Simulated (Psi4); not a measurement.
# SiHCl3 (trichlorosilane) at PBE/def2-SVPD

Aim: the vertical singlet–triplet gap of SiHCl3 (trichlorosilane) at PBE/def2-SVPD, from 2 runs. 

The calculation is run with Psi4 1.11.

2 further runs of the same task are left out: 1 that didn't finish, 1 set aside as unsound or not needed. Runs told in other sessions of the task aren't counted.

**Measured values to compare with.**

NIST CCCBDB quotes, for the gas: dipole moment 0.86 D.

The runs below are set against these values where they give the same quantity.

### 1 The structure to begin with

SiHCl3 has 5 atoms, charge 0, and is taken as a singlet. As SMILES, `Cl[SiH](Cl)Cl`. The shape is that of a PBE0-D4/def2-TZVP optimisation.

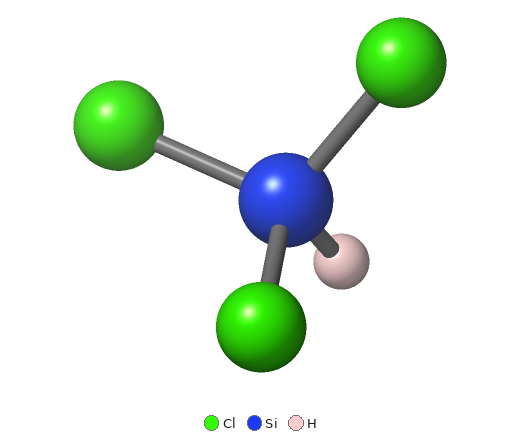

Viewed from a chosen angle; chlorine green, silicon blue, hydrogen pink.

### 2 A single-point energy at PBE/def2-SVPD

File input.inp:

```
memory 2200 MB

molecule {
  0 1
  Cl
  Si 1 R2
  Cl 2 R3 1 A3
  Cl 2 R4 3 A4 1 D4
  H 2 R5 3 A5 1 D5

  R2 = 2.029671
  R3 = 2.029635
  A3 = 109.49501
  R4 = 2.029674
  A4 = 109.49494
  D4 = -120.06075
  R5 = 1.469038
  A5 = 109.44024
  D5 = 119.96989
  units angstrom
  symmetry c1
}

set {
  basis def2-SVPD
  reference rks
  puream true
  e_convergence 1e-09
  d_convergence 1e-08
  scf_type pk
  dft_radial_points 99
  dft_spherical_points 590
}

e_tot = energy("pbe")
print_variables()
```

Started as:

```sh
$ psi4 -i input.inp -o input.out -n 1
```

input.out:

```text
[...]
  Running in c1 symmetry.
[...]
  Nuclear repulsion =  338.990824912152789
[...]
  Multiplicity = 1
[...]
  Nalpha       = 33
  Nbeta        = 33
[...]
    Number of basis functions: 113
[...]
   @RKS iter   1: -1669.55088974254386    1.83532e-01   3.17204e-03 ADIIS/DIIS
[...]
   @RKS iter  10: -1669.62042028676274   -3.63798e-12   8.88334e-10 DIIS
[...]
    Orbital Energies [Eh]
    ---------------------
    Doubly Occupied:
       1A   -100.674859     2A   -100.674851     3A   -100.674847
       4A    -65.524023     5A     -9.208268     6A     -9.208267
       7A     -9.208262     8A     -7.036738     9A     -7.036731
      10A     -7.036728    11A     -7.029474    12A     -7.029472
      13A     -7.029444    14A     -7.029426    15A     -7.029413
      16A     -7.029410    17A     -5.166212    18A     -3.582380
      19A     -3.582380    20A     -3.578391    21A     -0.810161
      22A     -0.774118    23A     -0.774117    24A     -0.510694
      25A     -0.403486    26A     -0.403484    27A     -0.396764
      28A     -0.331965    29A     -0.331963    30A     -0.311686
      31A     -0.311684    32A     -0.306831    33A     -0.297467
[...]
  @RKS Final Energy: -1669.62042028676274
   => Energetics <=
    Nuclear Repulsion Energy =            338.9908249121527888
    One-Electron Energy =               -2982.0540415351615593
    Two-Electron Energy =                1078.7702274734472212
    DFT Exchange-Correlation Energy =    -105.3274311372011027
    Empirical Dispersion Energy =           0.0000000000000000
    VV10 Nonlocal Energy =                  0.0000000000000000
    Total Energy =                      -1669.6204202867627373
[...]
 Multipole Moments:
 ------------------------------------------------------------------------------------
     Multipole            Electronic (a.u.)      Nuclear  (a.u.)        Total (a.u.)
 ------------------------------------------------------------------------------------
 L = 1.  Multiply by 2.5417464519 to convert [e a0] to [Debye]
 Dipole X            :          1.6244646           -1.8842050           -0.2597405
 Dipole Y            :         -0.9365573            1.0863647            0.1498074
 Dipole Z            :         -0.6621594            0.7680026            0.1058431
 Magnitude           :                                                    0.3179782
[...]
```

It took 12 s on 1 thread of AMD EPYC 9R45 (Zen 5), shared host; peak memory 0.78 GiB.

### 3 The triplet: energy and forces at UPBE/def2-SVPD

File job.dat:

```
memory 2200 mb

molecule {
  0 3
  Cl
  Si 1 R2
  Cl 2 R3 1 A3
  Cl 2 R4 3 A4 1 D4
  H 2 R5 3 A5 1 D5

  R2 = 2.029671
  R3 = 2.029635
  A3 = 109.49501
  R4 = 2.029674
  A4 = 109.49494
  D4 = -120.06075
  R5 = 1.469038
  A5 = 109.44024
  D5 = 119.96989
  symmetry c1
  no_reorient
  no_com
}

set {
  basis def2-SVPD
  reference uks
  puream true
  e_convergence 1e-09
  d_convergence 1e-08
  scf_type pk
  dft_radial_points 99
  dft_spherical_points 590
  maxiter 100
}

gradient("pbe")
```

Started as:

```sh
$ psi4 -i job.dat -o job.out -n 1
```

job.out, cut to the lines that bear on the results:

```text
[...]
  Running in c1 symmetry.
[...]
  Nuclear repulsion =  338.990824912152789
[...]
  Multiplicity = 3
[...]
  Nalpha       = 34
  Nbeta        = 32
[...]
    Number of basis functions: 113
[...]
   @UKS iter   1: -1669.28855478227979    4.45866e-01   3.21938e-03 ADIIS/DIIS
[...]
   @UKS iter  24: -1669.37175177355243   -3.93356e-11   4.41628e-09 DIIS
[...]
   @S^2 Observed:                2.002334989E+00
[...]
  @UKS Final Energy: -1669.37175177355243
   => Energetics <=
    Nuclear Repulsion Energy =            338.9908249121527888
    One-Electron Energy =               -2981.3726653877902208
    Two-Electron Energy =                1078.3239233876074650
    DFT Exchange-Correlation Energy =    -105.3138346855224370
    Empirical Dispersion Energy =           0.0000000000000000
    VV10 Nonlocal Energy =                  0.0000000000000000
    Total Energy =                      -1669.3717517735524325
  UHF NO Occupations:
  HONO-2 :   32  A 1.9996536
  HONO-1 :   33  A 1.0000000
[...]
 Multipole Moments:
 ------------------------------------------------------------------------------------
     Multipole            Electronic (a.u.)      Nuclear  (a.u.)        Total (a.u.)
 ------------------------------------------------------------------------------------
 L = 1.  Multiply by 2.5417464519 to convert [e a0] to [Debye]
 Dipole X            :          1.7154914           -1.8842050           -0.1687136
 Dipole Y            :         -0.9893505            1.0863647            0.0970142
 Dipole Z            :         -0.6991446            0.7680026            0.0688580
 Magnitude           :                                                    0.2064400
[...]
  -Total Gradient:
     Atom            X                  Y                   Z
    ------   -----------------  -----------------  -----------------
       1        0.009599270829    -0.005525683693     0.083649387675
       2        0.025320641332    -0.014582065354    -0.010327691390
       3        0.009607498201     0.076954761110    -0.033121368741
       4       -0.061842810598    -0.046870657695    -0.033141318379
       5        0.017317172461    -0.009975064663    -0.007061657153
[...]
```

Run time: 41 s. Hardware: 1 thread of AMD EPYC 9R45 (Zen 5), shared host; peak memory 0.78 GiB.

### 4 Summary of results

Level: PBE/def2-SVPD.

| quantity | value |
| --- | --- |
| singlet: total energy | -1669.62042 Eh |
| singlet: dipole moment | 0.81 D |
| singlet: HOMO energy | -8.09 eV |
| singlet: LUMO energy | -1.34 eV |
| singlet: HOMO–LUMO gap | 6.75 eV |
| triplet: total energy | -1669.37175 Eh |
| triplet: dipole moment | 0.52 D |
| triplet: HOMO energy (highest over α and β) | -1.61 eV |
| triplet: ⟨S²⟩ | 2.002 |
| triplet: largest force on an atom | 4.339 eV/Å |
| vertical energy of the triplet above the singlet | 6.767 eV |

**Reading.** At this shape the triplet lies 6.77 eV (156 kcal/mol) above the singlet. At PBE/def2-SVPD: The measured dipole moment is 0.86 D (NIST CCCBDB); the computed value is 0.05 D (6 %) too low.
